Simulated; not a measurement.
# Electron–phonon coupling of WSi₂ on finer and finer meshes

WSi₂ in the tetragonal space group I4/mmm, a = 3.229 Å and c = 7.869 Å. Computed with PBE. λ is the coupling constant of electrons and phonons, and the mesh of the coupling is the one on which the scattering of electrons was summed.

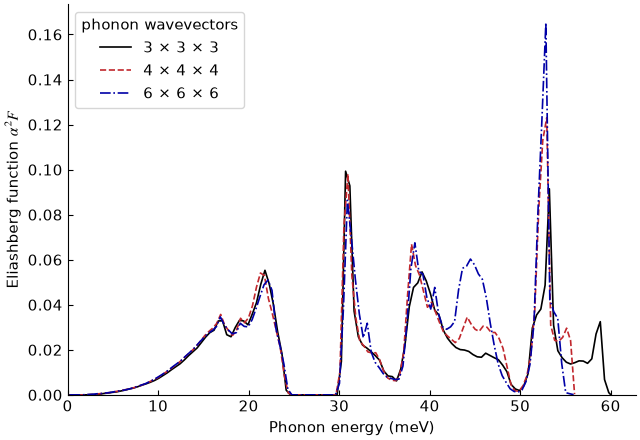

| phonon wavevectors | k-points | mesh of the coupling | λ | mean resistivity at 300 K (μΩ cm) |
| --- | --- | --- | --- | --- |
| 3 × 3 × 3 | 9 × 9 × 9 | 16 × 16 × 16 | 0.084 | 12.2 |
| 4 × 4 × 4 | 12 × 12 × 12 | 20 × 20 × 20 | 0.089 | 12.3 |
| 6 × 6 × 6 | 18 × 18 × 18 | 24 × 24 × 24 | 0.092 | 12.6 |

From the coarsest to the finest set of meshes λ goes from 0.084 to 0.092; the last step changes it by 3.4 %. The meshes of electrons and phonons grow together, so the change belongs to both. Halving the mesh of the coupling within the last run changes λ by 2 %, so it is settled no better than that. How far the last value still is from that of endlessly fine meshes can't be read off these runs.

Spin–orbit coupling is left out; with W in the crystal it can change these values noticeably.

What the underlying runs cost (DFPT phonons and electron-phonon coupling, PBE, Si2W, 3 atoms, cutoff 420 eV), all on 1 × NVIDIA GB200 (shared by up to 2 runs) with 16 threads of Arm Neoverse V2, shared host:

| k-mesh | q-mesh | dense mesh | wall time |
| --- | --- | --- | --- |
| 9×9×9 | 3×3×3 | 16×16×16 | 25 s |
| 12×12×12 | 4×4×4 | 20×20×20 | 56 s |
| 18×18×18 | 6×6×6 | 24×24×24 | 6 min |
